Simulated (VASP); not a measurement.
# BaTiO3: structure and properties in VASP, part 5 of 6

Wanted: the relaxed cell of BaTiO3 and its properties. Left out of this account: 1 further run (relaxation: it shows nothing beyond the runs told). The start is a cell from a database of measured crystal structures.

VASP 6.6.1; PBEsol; plane waves and PAW (Ba_sv, Ti_sv, O).

So far, gap on the k-mesh (eV): step 2 (full relaxation (PBEsol)) 1.84; step 3 (second relaxation) 1.84; step 4 (single point with fields (PBEsol)) 1.84; step 6 (total and projected DOS (PBEsol)) 1.79.

## (7) Vibrations at Γ (PBEsol) (continued)

From OUTCAR (step 7):

```text
   k-points           NKPTS =     56   k-points in BZ     NKDIM =     56   number of bands    NBANDS=     26

   NELECT =      40.0000    total number of electrons

  Total       -0.0059186     -0.0059186     -0.0059186      0.0000000     -0.0000000      0.0000000
  in kB       -0.1499174     -0.1499174     -0.1499174      0.0000000     -0.0000000      0.0000000
  external PRESSURE =      -0.1499174 kB  Pullay stress =       0.0000000 kB

 MACROSCOPIC STATIC DIELECTRIC TENSOR (including local field effects in DFT)
 ------------------------------------------------------
           6.793761     0.000000     0.000000
          -0.000000     6.793761     0.000000
          -0.000000    -0.000000     6.793761
 ------------------------------------------------------

 PIEZOELECTRIC TENSOR (including local field effects)  for field in x, y, z        (C/m^2)
          XX          YY          ZZ          XY          YZ          ZX
  --------------------------------------------------------------------------------
  x     0.00000     0.00000     0.00000     0.00000     0.00000     0.00000
  y     0.00000     0.00000     0.00000     0.00000     0.00000     0.00000
  z     0.00000     0.00000     0.00000     0.00000     0.00000     0.00000

 BORN EFFECTIVE CHARGES (including local field effects) (in |e|, cummulative output)
 ---------------------------------------------------------------------------------
 ion    1
    1     2.75157     0.00000     0.00000
    2     0.00000     2.75157    -0.00000
    3    -0.00000    -0.00000     2.75157
 ion    2
    1     7.40638    -0.00000    -0.00000
    2    -0.00000     7.40638     0.00000
    3    -0.00000     0.00000     7.40638
 ion    3
    1    -5.86249     0.00000    -0.00000
    2     0.00000    -2.14773     0.00000
    3     0.00000     0.00000    -2.14773
 ion    4
    1    -2.14773     0.00000     0.00000
    2     0.00000    -5.86249    -0.00000
    3     0.00000     0.00000    -2.14773
 ion    5
    1    -2.14773     0.00000     0.00000
    2     0.00000    -2.14773     0.00000
    3    -0.00000    -0.00000    -5.86249

 Eigenvectors and eigenvalues of the dynamical matrix
 ----------------------------------------------------

   1 f  =   13.926041 THz    87.499896 2PiTHz  464.522725 cm-1    57.593452 meV
             X         Y         Z           dx          dy          dz
      1.992179  1.992179  1.992179     0.009575    0.000832    0.000000
      0.000000  0.000000  0.000000    -0.179601   -0.015599    0.000000
      1.992179  0.000000  0.000000    -0.693909    0.042489    0.000000
      0.000000  1.992179  0.000000     0.489211   -0.060267   -0.000000
      0.000000  0.000000  1.992179     0.489211    0.042489    0.000000

   2 f  =   13.926041 THz    87.499896 2PiTHz  464.522725 cm-1    57.593452 meV
             X         Y         Z           dx          dy          dz
      1.992179  1.992179  1.992179    -0.000000    0.000000   -0.009611
      0.000000  0.000000  0.000000     0.000000   -0.000000    0.180277
      1.992179  0.000000  0.000000     0.000000    0.000000   -0.491053
      0.000000  1.992179  0.000000    -0.000000   -0.000000   -0.491053
      0.000000  0.000000  1.992179    -0.000000    0.000000    0.696521

   3 f  =   13.926041 THz    87.499896 2PiTHz  464.522725 cm-1    57.593452 meV
             X         Y         Z           dx          dy          dz
      1.992179  1.992179  1.992179    -0.000832    0.009575    0.000000
      0.000000  0.000000  0.000000     0.015599   -0.179601    0.000000
      1.992179  0.000000  0.000000     0.060267    0.489211   -0.000000
      0.000000  1.992179  0.000000    -0.042489   -0.693909    0.000000
      0.000000  0.000000  1.992179    -0.042489    0.489211   -0.000000

   4 f  =    8.635157 THz    54.256293 2PiTHz  288.037843 cm-1    35.712125 meV
             X         Y         Z           dx          dy          dz
      1.992179  1.992179  1.992179     0.000000    0.000000   -0.000000
      0.000000  0.000000  0.000000    -0.000000   -0.000000    0.000000
[...]
1.992179  0.000000  0.000000    -0.275960   -0.112336    0.000165
      0.000000  1.992179  0.000000    -0.295715   -0.104831    0.000165
      0.000000  0.000000  1.992179    -0.295715   -0.112336    0.000154

  10 f  =    0.018896 THz     0.118729 2PiTHz    0.630313 cm-1     0.078149 meV
             X         Y         Z           dx          dy          dz
      1.992179  1.992179  1.992179    -0.482331   -0.596163    0.001788
      0.000000  0.000000  0.000000    -0.286823   -0.354514    0.001063
      1.992179  0.000000  0.000000    -0.163819   -0.202844    0.000608
      0.000000  1.992179  0.000000    -0.164112   -0.202481    0.000608
      0.000000  0.000000  1.992179    -0.164112   -0.202844    0.000607

  11 f  =    0.018896 THz     0.118729 2PiTHz    0.630313 cm-1     0.078149 meV
             X         Y         Z           dx          dy          dz
      1.992179  1.992179  1.992179     0.245769   -0.196745    0.699247
      0.000000  0.000000  0.000000     0.146149   -0.116996    0.415814
      1.992179  0.000000  0.000000     0.083473   -0.066942    0.237918
      0.000000  1.992179  0.000000     0.083623   -0.066823    0.237918
      0.000000  0.000000  1.992179     0.083623   -0.066942    0.237493

  12 f  =    0.018896 THz     0.118729 2PiTHz    0.630313 cm-1     0.078149 meV
             X         Y         Z           dx          dy          dz
      1.992179  1.992179  1.992179     0.543150   -0.440384   -0.314814
      0.000000  0.000000  0.000000     0.322989   -0.261879   -0.187207
      1.992179  0.000000  0.000000     0.184476   -0.149840   -0.107115
      0.000000  1.992179  0.000000     0.184806   -0.149572   -0.107115
      0.000000  0.000000  1.992179     0.184806   -0.149840   -0.106924

  13 f/i=    5.957679 THz    37.433199 2PiTHz  198.726770 cm-1    24.638968 meV
             X         Y         Z           dx          dy          dz
      1.992179  1.992179  1.992179     0.000219    0.000014   -0.005990
      0.000000  0.000000  0.000000     0.024749    0.001587   -0.676777
      1.992179  0.000000  0.000000    -0.021923   -0.000706    0.300998
      0.000000  1.992179  0.000000    -0.011007   -0.001406    0.300998
      0.000000  0.000000  1.992179    -0.011007   -0.000706    0.599497

  14 f/i=    5.957679 THz    37.433199 2PiTHz  198.726770 cm-1    24.638968 meV
             X         Y         Z           dx          dy          dz
      1.992179  1.992179  1.992179     0.004700    0.003715    0.000181
      0.000000  0.000000  0.000000     0.531045    0.419782    0.020404
      1.992179  0.000000  0.000000    -0.470406   -0.186699   -0.009075
      0.000000  1.992179  0.000000    -0.236184   -0.371848   -0.009075
      0.000000  0.000000  1.992179    -0.236184   -0.186699   -0.018074

  15 f/i=    5.957679 THz    37.433199 2PiTHz  198.726770 cm-1    24.638968 meV
             X         Y         Z           dx          dy          dz
      1.992179  1.992179  1.992179     0.003713   -0.004704    0.000125
      0.000000  0.000000  0.000000     0.419548   -0.531434    0.014096
      1.992179  0.000000  0.000000    -0.371641    0.236357   -0.006269
      0.000000  1.992179  0.000000    -0.186595    0.470751   -0.006269
      0.000000  0.000000  1.992179    -0.186595    0.236357   -0.012487

 MACROSCOPIC STATIC DIELECTRIC TENSOR IONIC CONTRIBUTION
 ------------------------------------------------------
           0.591100    -0.000000    -0.000000
          -0.000000     0.591100     0.000000
          -0.000000    -0.000000     0.591100
 ------------------------------------------------------

 ELASTIC MODULI CONTR FROM IONIC RELAXATION (kBar)
 Direction    XX          YY          ZZ          XY          YZ          ZX
 --------------------------------------------------------------------------------
 XX           0.0000      0.0000      0.0000      0.0000      0.0000      0.0000
 YY           0.0000      0.0000      0.0000      0.0000      0.0000      0.0000
 ZZ           0.0000      0.0000      0.0000      0.0000      0.0000      0.0000
 XY           0.0000      0.0000      0.0000      0.0000      0.0000      0.0000
 YZ           0.0000      0.0000      0.0000      0.0000      0.0000      0.0000
 ZX           0.0000      0.0000      0.0000      0.0000      0.0000      0.0000
 --------------------------------------------------------------------------------

 PIEZOELECTRIC TENSOR IONIC CONTR  for field in x, y, z        (C/m^2)
          XX          YY          ZZ          XY          YZ          ZX
  --------------------------------------------------------------------------------
  x     0.00000     0.00000     0.00000     0.00000     0.00000     0.00000
  y     0.00000     0.00000     0.00000     0.00000     0.00000     0.00000
  z     0.00000     0.00000     0.00000     0.00000     0.00000     0.00000

[... 7 parts as in an earlier step ...]

[... 4 further parts left out ...]
```

Energies printed during the response cycles are not total energies of the cell. With imaginary modes the cell is no minimum, so the ionic parts of its dielectric, piezoelectric and elastic tensors have no meaning.

Numbers from this step:

- bands: 26
- irreducible k-points: 56
- pressure of the cell: -0.01499 GPa
- largest force of the cell: 0 eV/Å
- Fermi energy: 4.004 eV
- valence top at k: 0.4545, 0.4545, 0.4545
- gap on the k-mesh: 1.751 eV

Electronic dielectric tensor with local fields:

```
6.79 0.00 0.00
0.00 6.79 0.00
0.00 0.00 6.79
```

Ionic part of the static dielectric tensor:

```
0.5911 0.0000 0.0000
0.0000 0.5911 0.0000
0.0000 0.0000 0.5911
```

Born effective charge (e), principal values of the symmetric part by kind of site:

```csv
atom,atoms with these values,low,middle,high,mean
Ba1,1,2.75,2.75,2.75,2.75
Ti2,1,7.41,7.41,7.41,7.41
O3,3,-5.86,-2.15,-2.15,-3.39
```

In full for O3:

```
-5.86  0.00  0.00
 0.00 -2.15  0.00
 0.00  0.00 -2.15
```

Infrared lines, with heights relative to the strongest:

```csv
position (cm⁻¹),lines merged,"squared mode dipole, relative"
178,3,100
288,3,0.0
465,3,81
```

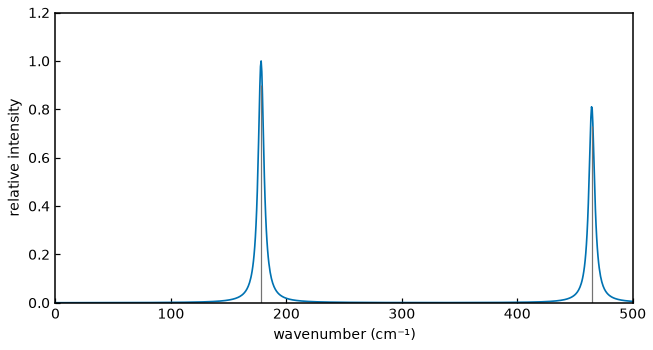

The infrared spectrum, broadened with Lorentzians of width 6 cm⁻¹; bars mark the lines.

Transverse limit, no LO-TO splitting. The modes at Γ (shares of kinetic energy by element, %) (negative means imaginary):

```csv
mode,frequency (cm⁻¹),symmetry,IR,Ba %,Ti %,O %
1,-198.7,T1u,3.7,0,46,54
2,-198.7,T1u,3.7,0,46,54
3,-198.7,T1u,3.7,0,46,54
4,0.6,acoustic,3.9e-5,59,21,20
5,0.6,acoustic,3.9e-5,59,21,20
6,0.6,acoustic,3.9e-5,59,21,20
7,178.1,T1u,0.11,41,30,29
8,178.1,T1u,0.11,41,30,29
9,178.1,T1u,0.11,41,30,29
10,288.0,T2u,0,0,0,100
11,288.0,T2u,0,0,0,100
12,288.0,T2u,0,0,0,100
13,464.5,T1u,0.092,0,3,97
14,464.5,T1u,0.092,0,3,97
15,464.5,T1u,0.092,0,3,97
```

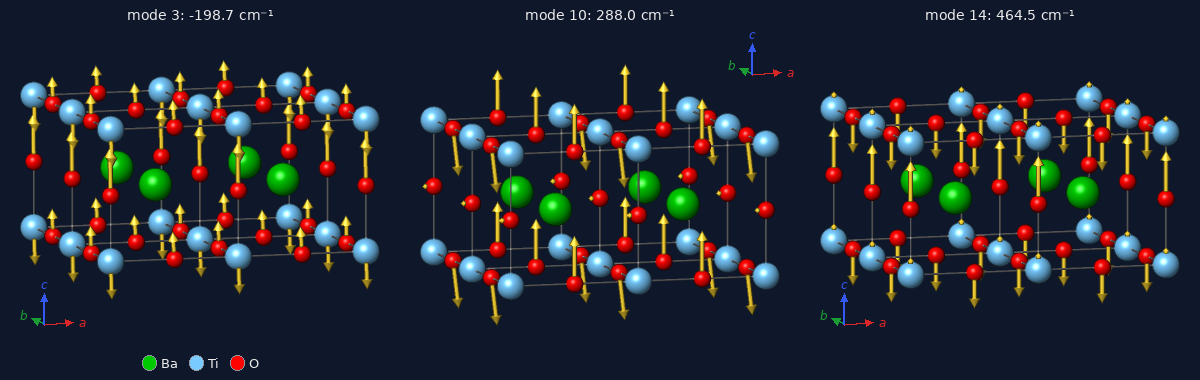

Displacement patterns of modes 3, 10 and 14 at Γ; arrows are exaggerated. 2×2×1 cells are drawn. Some periodic images of atoms are drawn too.

The Born charges sum to zero; the printed set may have that rule imposed, so this is no test. By the characters of their eigenvectors the optical modes sort into (cm⁻¹) infrared active: T1u 199i, T1u 178, T1u 465; silent: T2u 288.

## (8) Volume scan with PBEsol, volume scale 0.94

An equation of state needs energies on both sides of the minimum, all on one mesh and cutoff.

INCAR reads:

```
SYSTEM = BaTiO3
PREC = Accurate
ENCUT = 520
EDIFF = 1E-06
NELM = 100
ISMEAR = 0
SIGMA = 0.05
LREAL = .FALSE.
ALGO = Normal
GGA = PS
NBANDS = 26
LASPH = .TRUE.
LORBIT = 11
LWAVE = .FALSE.
LCHARG = .FALSE.
KPAR = 4
ISIF = 2
```

POSCAR reads:

```
BaTiO3
1.0
    3.9030209586      0.0000000000      0.0000000000
    0.0000000000      3.9030209586      0.0000000000
    0.0000000000      0.0000000000      3.9030209586
Ba Ti O
1 1 3
Direct
    0.5000000000      0.5000000000      0.5000000000
    0.0000000000      0.0000000000      0.0000000000
    0.5000000000      0.0000000000      0.0000000000
    0.0000000000      0.5000000000      0.0000000000
    0.0000000000      0.0000000000      0.5000000000
```

KPOINTS reads:

```
Automatic mesh
0
Gamma
5 5 5
0 0 0
```

PAW data sets: Ba_sv, Ti_sv and O (PBE family, release 64).

Run with:

```
mpirun -np 4 vasp_std
```

The program printed:

```text
[... set-up lines as in an earlier step ...]
 entering main loop
       N       E                     dE             d eps       ncg     rms          rms(c)
DAV:   1     0.444795317344E+03    0.44480E+03   -0.20610E+04   520   0.167E+03
DAV:   2    -0.107985106400E+02   -0.45559E+03   -0.44118E+03   618   0.453E+02
DAV:   3    -0.500339078585E+02   -0.39235E+02   -0.38920E+02   598   0.140E+02
DAV:   4    -0.518539741145E+02   -0.18201E+01   -0.18173E+01   792   0.271E+01
DAV:   5    -0.518869091391E+02   -0.32935E-01   -0.32924E-01   700   0.333E+00    0.246E+01
DAV:   6    -0.419221892419E+02    0.99647E+01   -0.57878E+01   742   0.731E+01    0.102E+01
DAV:   7    -0.419227086094E+02   -0.51937E-03   -0.76568E+00   652   0.203E+01    0.711E+00
DAV:   8    -0.418615031443E+02    0.61205E-01   -0.13311E+00   660   0.111E+01    0.213E+00
DAV:   9    -0.418409956992E+02    0.20507E-01   -0.23410E-01   650   0.420E+00    0.924E-01
DAV:  10    -0.418422400911E+02   -0.12444E-02   -0.12887E-01   614   0.235E+00    0.914E-01
DAV:  11    -0.418323026392E+02    0.99375E-02   -0.62405E-02   744   0.192E+00    0.173E-01
DAV:  12    -0.418319963061E+02    0.30633E-03   -0.28329E-03   618   0.504E-01    0.548E-02
DAV:  13    -0.418319955251E+02    0.78100E-06   -0.22112E-04   708   0.911E-02    0.256E-02
DAV:  14    -0.418319997806E+02   -0.42555E-05   -0.63723E-05   756   0.767E-02    0.998E-03
DAV:  15    -0.418320001651E+02   -0.38446E-06   -0.68973E-06   680   0.196E-02
   1 F= -.41832000E+02 E0= -.41832000E+02  d E =-.339258E-20
```

Run time: 9.6 s. Hardware: 4 MPI ranks of AMD EPYC 7R43, shared host; peak memory 0.57 GiB; 32 s of CPU time.

OUTCAR, selected parts (step 8):

```text
   ENCUT  =  520.0 eV  38.22 Ry    6.18 a.u.   7.26  7.26  7.26*2*pi/ulx,y,z

   NELECT =      40.0000    total number of electrons

 E-fermi :   4.5520

 k-point     1 :       0.0000    0.0000    0.0000
  band No.  band energies     occupation
    ...
     16       3.0599      2.00000
     17       3.0599      2.00000
     18       4.2364      2.00000
     19       4.2364      2.00000
     20       4.2364      2.00000
     21       6.1303      0.00000
     22       6.1303      0.00000
     23       6.1303      0.00000
     24       8.7520      0.00000
     25       8.7520      0.00000
    ...

  Total        4.6928102      4.6928102      4.6928102     -0.0000000      0.0000000     -0.0000000
  in kB      126.4564302    126.4564302    126.4564302     -0.0000000      0.0000000     -0.0000000
  external PRESSURE =     126.4564302 kB  Pullay stress =       0.0000000 kB

 POSITION                                       TOTAL-FORCE (eV/Angst)
 -----------------------------------------------------------------------------------
      1.95151      1.95151      1.95151         0.000000      0.000000      0.000000
      0.00000      0.00000      0.00000         0.000000      0.000000      0.000000
      1.95151      0.00000      0.00000         0.000000      0.000000      0.000000
      0.00000      1.95151      0.00000         0.000000      0.000000      0.000000
      0.00000      0.00000      1.95151         0.000000      0.000000      0.000000
 -----------------------------------------------------------------------------------
    total drift:                               -0.000000     -0.000000      0.000000

  FREE ENERGIE OF THE ION-ELECTRON SYSTEM (eV)
  ---------------------------------------------------
  free  energy   TOTEN  =       -41.8320001651 eV

  energy  without entropy=      -41.8320001651  energy(sigma->0) =      -41.83200017

[... 4 parts as in an earlier step ...]

[... 12 further parts left out ...]
```

The scan keeps the cell's shape and the fractional positions fixed.

Numbers from this step:

* irreducible k-points: 10
* free energy (TOTEN): -41.83 eV
* Fermi energy: 4.552 eV
* pressure: 12.65 GPa
* valence top at k: 0, 0, 0
* gap on the k-mesh: 1.894 eV
* least direct gap on the k-mesh: 1.894 eV

The pressure here is 12.65 GPa.

## (9) Volume scan with PBEsol, volume scale 0.96

INCAR is that of step 8.

POSCAR: that of step 8 with these lines changed.

```diff
@@ -2,5 +2,5 @@
 1.0
-    3.9030209586      0.0000000000      0.0000000000
-    0.0000000000      3.9030209586      0.0000000000
-    0.0000000000      0.0000000000      3.9030209586
+    3.9305079273      0.0000000000      0.0000000000
+    0.0000000000      3.9305079273      0.0000000000
+    0.0000000000      0.0000000000      3.9305079273
 Ba Ti O
```

KPOINTS is that of step 8.

Run with:

```
mpirun -np 4 vasp_std
```

The program printed:

```text
[... set-up lines as in an earlier step ...]
 entering main loop
       N       E                     dE             d eps       ncg     rms          rms(c)
DAV:   1     0.438380475902E+03    0.43838E+03   -0.20829E+04   520   0.165E+03
DAV:   2    -0.760037386217E+01   -0.44598E+03   -0.43008E+03   588   0.455E+02
DAV:   3    -0.495905574877E+02   -0.41990E+02   -0.40702E+02   578   0.142E+02
DAV:   4    -0.520135581006E+02   -0.24230E+01   -0.24204E+01   806   0.304E+01
DAV:   5    -0.520501940606E+02   -0.36636E-01   -0.36624E-01   662   0.374E+00    0.240E+01
DAV:   6    -0.420313663393E+02    0.10019E+02   -0.58830E+01   752   0.721E+01    0.101E+01
DAV:   7    -0.420200543483E+02    0.11312E-01   -0.80404E+00   650   0.206E+01    0.691E+00
DAV:   8    -0.419383139512E+02    0.81740E-01   -0.13169E+00   656   0.110E+01    0.218E+00
DAV:   9    -0.419246700894E+02    0.13644E-01   -0.23851E-01   650   0.395E+00    0.954E-01
DAV:  10    -0.419262059466E+02   -0.15359E-02   -0.12850E-01   628   0.229E+00    0.983E-01
DAV:  11    -0.419153957262E+02    0.10810E-01   -0.67114E-02   750   0.204E+00    0.184E-01
DAV:  12    -0.419150379617E+02    0.35776E-03   -0.27711E-03   600   0.476E-01    0.809E-02
DAV:  13    -0.419149593352E+02    0.78626E-04   -0.43993E-04   742   0.132E-01    0.344E-02
DAV:  14    -0.419149397589E+02    0.19576E-04   -0.13221E-04   736   0.118E-01    0.475E-02
DAV:  15    -0.419149352541E+02    0.45048E-05   -0.18447E-05   782   0.359E-02    0.263E-02
DAV:  16    -0.419149324547E+02    0.27995E-05   -0.29008E-05   598   0.331E-02    0.692E-03
DAV:  17    -0.419149321509E+02    0.30372E-06   -0.39526E-06   502   0.222E-02
   1 F= -.41914932E+02 E0= -.41914932E+02  d E =-.885612E-29
```

The job ended after 10 s (4 MPI ranks; peak memory 0.59 GiB).

From OUTCAR (step 9):

```text
   ENCUT  =  520.0 eV  38.22 Ry    6.18 a.u.   7.31  7.31  7.31*2*pi/ulx,y,z

   NELECT =      40.0000    total number of electrons

 E-fermi :   4.4225

 k-point     1 :       0.0000    0.0000    0.0000
  band No.  band energies     occupation
    ...
     16       2.9227      2.00000
     17       2.9227      2.00000
     18       4.0364      2.00000
     19       4.0364      2.00000
     20       4.0364      2.00000
     21       5.9190      0.00000
     22       5.9190      0.00000
     23       5.9190      0.00000
     24       8.4321      0.00000
     25       8.4321      0.00000
    ...

  Total        3.0524265      3.0524265      3.0524265     -0.0000000      0.0000000     -0.0000000
  in kB       80.5396558     80.5396558     80.5396558     -0.0000000      0.0000000     -0.0000000
  external PRESSURE =      80.5396558 kB  Pullay stress =       0.0000000 kB

 POSITION                                       TOTAL-FORCE (eV/Angst)
 -----------------------------------------------------------------------------------
      1.96525      1.96525      1.96525         0.000000      0.000000      0.000000
      0.00000      0.00000      0.00000         0.000000      0.000000      0.000000
      1.96525      0.00000      0.00000         0.000000      0.000000      0.000000
      0.00000      1.96525      0.00000         0.000000      0.000000      0.000000
      0.00000      0.00000      1.96525         0.000000      0.000000      0.000000
 -----------------------------------------------------------------------------------
    total drift:                               -0.000000     -0.000000      0.000000

  FREE ENERGIE OF THE ION-ELECTRON SYSTEM (eV)
  ---------------------------------------------------
  free  energy   TOTEN  =       -41.9149321509 eV

  energy  without entropy=      -41.9149321509  energy(sigma->0) =      -41.91493215

[... 4 parts as in an earlier step ...]

[... 12 further parts left out ...]
```

This step gave:

```yaml
scf_cycles: 17
free_energy_toten: -41.91 eV
fermi_energy: 4.423 eV
pressure: 8.054 GPa
gap_on_the_k_mesh: 1.883 eV
least_direct_gap_on_the_k_mesh: 1.883 eV
```

The pressure falls from 12.65 to 8.05 GPa.

The run ends at a pressure of 8.05 GPa.

[end of part 5 of 6]

[Lines on the potential files, build, host, timing and source positions are cut from VASP's logs without a mark.]

[Logs are printed without paths, hosts, clocks, repeated set-up lines and the standing remarks that a program may print on its own settings, such as how far it seeks lower states.]

[Hosts, paths, dates, database ids (printed as entryN), source tags and the programs' standing remarks are cut or masked in the printed files.]

[A measured line is paired with the nearest computed mode of its activity, which favours agreement.]

[In band tables of VASP the shares of atoms and orbitals are scaled to a sum of 1 inside the atoms' spheres.]
